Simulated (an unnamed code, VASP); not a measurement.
# Cross-check of SrGeO3 between VASP and the unnamed code

Wanted: the spread between two codes on one cell, functional and k mesh.

Calculated with the unnamed code; plane waves, with VASP 6.6.1 beside it; band structure at HSE06.

## Step 1: The structure

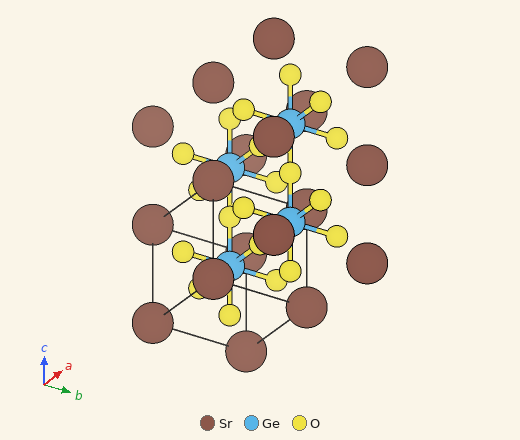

Start, viewed from a free direction; strontium brown, germanium blue, oxygen yellow. 2×1×2 cells are drawn. Some periodic images of atoms are drawn too.

Coordinates:

```xyz
5
Lattice="3.8568 0.0000 0.0000 0.0000 3.8568 0.0000 0.0000 0.0000 3.8568" Properties=species:S:1:pos:R:3 pbc="T T T"
Sr    0.0000    0.0000    0.0000
Ge    1.9284    1.9284    1.9284
O     0.0000    1.9284    1.9284
O     1.9284    0.0000    1.9284
O     1.9284    1.9284    0.0000
```

## Step 2: VASP: band structure, HSE06

The same path points are solved in both programs, so levels can be compared one by one.

Lines of VASP's logs that name or quote its potential files are left out.

INCAR reads:

```
SYSTEM = SrGeO3
PREC = Accurate
ENCUT = 460
EDIFF = 1E-06
NELM = 100
ISMEAR = 0
SIGMA = 0.03
LREAL = .FALSE.
ALGO = Normal
LHFCALC = .TRUE.
AEXX = 0.25
GGA = PE
HFSCREEN = 0.2
LASPH = .TRUE.
NBANDS = 27
PRECFOCK = Fast
LORBIT = 11
LWAVE = .FALSE.
LCHARG = .FALSE.
KPAR = 4
```

POSCAR reads:

```
SrGeO3
1.0
    3.8568100000      0.0000000000      0.0000000000
    0.0000000000      3.8568100000      0.0000000000
    0.0000000000      0.0000000000      3.8568100000
Sr Ge O
1 1 3
Direct
    0.0000000000      0.0000000000      0.0000000000
    0.5000000000      0.5000000000      0.5000000000
    0.0000000000      0.5000000000      0.5000000000
    0.5000000000      0.0000000000      0.5000000000
    0.5000000000      0.5000000000      0.0000000000
```

KPOINTS reads:

```
Automatic mesh
0
Gamma
4 4 4
0 0 0
```

KPOINTS_OPT reads:

```
Line mode
8
Line-mode
Reciprocal
  0.00000000   0.00000000   0.00000000 GAMMA
  0.00000000   0.50000000   0.00000000 X

  0.00000000   0.50000000   0.00000000 X
  0.50000000   0.50000000   0.00000000 M

  0.50000000   0.50000000   0.00000000 M
  0.00000000   0.00000000   0.00000000 GAMMA

  0.00000000   0.00000000   0.00000000 GAMMA
  0.50000000   0.50000000   0.50000000 R

  0.50000000   0.50000000   0.50000000 R
  0.00000000   0.50000000   0.00000000 X

  0.50000000   0.50000000   0.00000000 M
  0.50000000   0.50000000   0.50000000 R
```

PAW data sets: Sr_sv, Ge_d and O (PBE family, release 64).

The run is started by

```
mpirun -np 4 vasp_std
```

Numbers of over 12 decimals in the logs are rounded to 6 here.

The program printed:

```text
[banner, memory and clock lines left out]
running    4 mpi-ranks, on    1 nodes
 distrk:  each k-point on    1 cores,    4 groups
 distr:  one band on    1 cores,    1 groups

 POSCAR found type information on POSCAR SrGeO
 POSCAR found :  3 types and       5 ions
 LDA part: xc-table for (Slater+PW92), standard interpolation
 found WAVECAR, reading the header
 POSCAR, INCAR and KPOINTS ok, starting setup
 FFT: planning ... GRIDC
 FFT: planning ... GRID_SOFT
 FFT: planning ... GRID
 reading WAVECAR
 the WAVECAR file was read successfully
 initial charge from wavefunction
 entering main loop
       N       E                     dE             d eps       ncg     rms          rms(c)
DAV:   1    -0.395072198115E+02   -0.39507E+02   -0.29113E+00   702   0.220E+01    0.438E+00
DAV:   2    -0.394869013713E+02    0.20318E-01   -0.19542E-01   602   0.324E+00    0.260E+00
DAV:   3    -0.394726859895E+02    0.14215E-01   -0.67577E-02   665   0.183E+00    0.132E+00
DAV:   4    -0.394725901495E+02    0.95840E-04   -0.55755E-03   706   0.725E-01    0.732E-01
DAV:   5    -0.394716465347E+02    0.94361E-03   -0.10768E-03   781   0.461E-01    0.456E-01
DAV:   6    -0.394714591971E+02    0.18734E-03   -0.33758E-04   725   0.180E-01    0.289E-01
DAV:   7    -0.394713951705E+02    0.64027E-04   -0.27086E-05   719   0.600E-02    0.176E-01
DAV:   8    -0.394713729994E+02    0.22171E-04   -0.15634E-05   677   0.385E-02    0.104E-01
DAV:   9    -0.394713664572E+02    0.65422E-05   -0.47062E-06   661   0.206E-02    0.614E-02
DAV:  10    -0.394713644584E+02    0.19988E-05   -0.11439E-06   450   0.115E-02    0.368E-02
DAV:  11    -0.394713638407E+02    0.61770E-06   -0.53855E-07   412   0.769E-03
   1 F= -.39471364E+02 E0= -.39471364E+02  d E =-.194658E-32
 Start KPOINTS_OPT (optional k-point list driver)
k-point batch [1-10\48]
       N       E                     dE             ncg
DAV:   1    -0.140663590387E+03   -0.57423E+04      718
DAV:   2    -0.407144325244E+04   -0.39308E+04      616
DAV:   3    -0.462710784175E+04   -0.55566E+03      648
DAV:   4    -0.465857338343E+04   -0.31466E+02      729
DAV:   5    -0.465962516668E+04   -0.10518E+01      818
DAV:   6    -0.465965383659E+04   -0.28670E-01      752
DAV:   7    -0.465965488042E+04   -0.10438E-02      776
DAV:   8    -0.465965491103E+04   -0.30608E-04      735
DAV:   9    -0.465965491183E+04   -0.80455E-06      537
[...]
k-point batch [41-48\48]
       N       E                     dE             ncg
DAV:   1     0.186275713319E+04   -0.12216E+05      591
DAV:   2    -0.119002631404E+04   -0.30528E+04      500
DAV:   3    -0.162960007981E+04   -0.43957E+03      483
DAV:   4    -0.165240301816E+04   -0.22803E+02      583
DAV:   5    -0.165346305200E+04   -0.10600E+01      677
DAV:   6    -0.165350412381E+04   -0.41072E-01      600
DAV:   7    -0.165350617519E+04   -0.20514E-02      717
DAV:   8    -0.165350624440E+04   -0.69208E-04      637
DAV:   9    -0.165350624603E+04   -0.16300E-05      461
DAV:  10    -0.165350624612E+04   -0.91354E-07      421
```

From OUTCAR (step 2):

```text
ion  position               nearest neighbor table
   1  0.000  0.000  0.000-   3 2.73   4 2.73   5 2.73   3 2.73   4 2.73   3 2.73   5 2.73   3 2.73
                             4 2.73   5 2.73   4 2.73   5 2.73   2 3.34   2 3.34   2 3.34   2 3.34
   2  0.500  0.500  0.500-   3 1.93   4 1.93   5 1.93   5 1.93   4 1.93   3 1.93   1 3.34   1 3.34
                             1 3.34   1 3.34   1 3.34   1 3.34   1 3.34   1 3.34
   3  0.000  0.500  0.500-   2 1.93   2 1.93   1 2.73   1 2.73   1 2.73   1 2.73
   4  0.500  0.000  0.500-   2 1.93   2 1.93   1 2.73   1 2.73   1 2.73   1 2.73
   5  0.500  0.500  0.000-   2 1.93   2 1.93   1 2.73   1 2.73   1 2.73   1 2.73

  LATTYP: Found a simple cubic cell.
 ALAT       =     3.8568100000

 Subroutine GETGRP returns: Found 48 space group operations
 (whereof 48 operations were pure point group operations)

The static configuration has the point symmetry O_h .

 Found     10 irreducible k-points:

   k-points           NKPTS =     10   k-points in BZ     NKDIM =     64   number of bands    NBANDS=     27

   dimension x,y,z NGX =    28 NGY =   28 NGZ =   28
   dimension x,y,z NGXF=    56 NGYF=   56 NGZF=   56

   ENCUT  =  460.0 eV  33.81 Ry    5.81 a.u.   6.74  6.74  6.74*2*pi/ulx,y,z

   NELECT =      42.0000    total number of electrons

 k-points in reciprocal lattice and weights: Automatic mesh
   0.00000000  0.00000000  0.00000000       0.016
   0.25000000  0.00000000  0.00000000       0.094
   0.50000000  0.00000000  0.00000000       0.047
   0.25000000  0.25000000  0.00000000       0.188
   0.50000000  0.25000000  0.00000000       0.188
   0.50000000  0.50000000  0.00000000       0.047
   0.25000000  0.25000000  0.25000000       0.125
   0.50000000  0.25000000  0.25000000       0.188
   0.50000000  0.50000000  0.25000000       0.094
   0.50000000  0.50000000  0.50000000       0.016

  exchange ACFDT corr.  =         0.00000000  see jH, gK, PRB 81, 115126

 average (electrostatic) potential at core
       1 -29.8343       2 -67.9547       3 -63.3586       4 -63.3586       5 -63.3586

 E-fermi :   3.2876

 k-point     1 :       0.0000    0.0000    0.0000
  band No.  band energies     occupation
    ...
     17       1.7078      2.00000
     18       1.7078      2.00000
     19       2.3196      2.00000
     20       2.3196      2.00000
     21       2.3196      2.00000
     22       4.4773      0.00000
     23      10.3893      0.00000
     24      10.3893      0.00000
     25      11.8558      0.00000
     26      12.5383      0.00000
    ...

 k-point     2 :       0.2500    0.0000    0.0000
  band No.  band energies     occupation
    ...
     17       1.2643      2.00000
     18       1.4399      2.00000
     19       1.4399      2.00000
     20       2.0398      2.00000
     21       2.0398      2.00000
     22       6.7831      0.00000
     23      11.4093      0.00000
     24      11.4113      0.00000
     25      12.8651      0.00000
     26      13.2132      0.00000
    ...

 k-point     3 :       0.5000    0.0000    0.0000
  band No.  band energies     occupation
    ...
     17       0.8760      2.00000
     18       1.2683      2.00000
     19       1.2683      2.00000
     20       1.7066      2.00000
     21       1.7066      2.00000
     22       9.3667      0.00000
     23      12.4863      0.00000
     24      12.6851      0.00000
     25      13.2833      0.00000
     26      14.8291      0.00000
    ...

  energy-cutoff  :      460.00
  volume of cell :       57.37
      direct lattice vectors                 reciprocal lattice vectors
     3.856810000  0.000000000  0.000000000     0.259281634  0.000000000  0.000000000
     0.000000000  3.856810000  0.000000000     0.000000000  0.259281634  0.000000000
     0.000000000  0.000000000  3.856810000     0.000000000  0.000000000  0.259281634

 POSITION                                       TOTAL-FORCE (eV/Angst)
 -----------------------------------------------------------------------------------
      0.00000      0.00000      0.00000         0.000000      0.000000      0.000000
      1.92840      1.92840      1.92840         0.000000      0.000000      0.000000
      0.00000      1.92840      1.92840         0.000000      0.000000      0.000000
      1.92840      0.00000      1.92840         0.000000      0.000000      0.000000
      1.92840      1.92840      0.00000         0.000000      0.000000      0.000000
 -----------------------------------------------------------------------------------
    total drift:                               -0.000008     -0.000002     -0.000002

  FREE ENERGIE OF THE ION-ELECTRON SYSTEM (eV)
  ---------------------------------------------------
  free  energy   TOTEN  =       -39.4713638407 eV

  energy  without entropy=      -39.4713638407  energy(sigma->0) =      -39.47136384

 total charge
# of ion       s       p       d       tot
------------------------------------------
    1        1.998   5.848   0.185   8.031
    2        0.849   1.038  10.407  12.295
    3        1.563   3.545   0.000   5.108
    4        1.563   3.545   0.000   5.108
    5        1.563   3.545   0.000   5.108
--------------------------------------------------
tot          7.535  17.522  10.593  35.650

[... 3 further parts left out ...]
```

(Continued in part 2 of 2.)

[Lines on the potential files, build, host, timing and source positions are cut from VASP's logs without a mark.]

[Logs are printed without paths, hosts, clocks, repeated set-up lines and the standing remarks that a program may print on its own settings, such as how far it seeks lower states.]

[Hosts, paths, dates, database ids (printed as entryN), source tags and the programs' standing remarks are cut or masked in the printed files.]
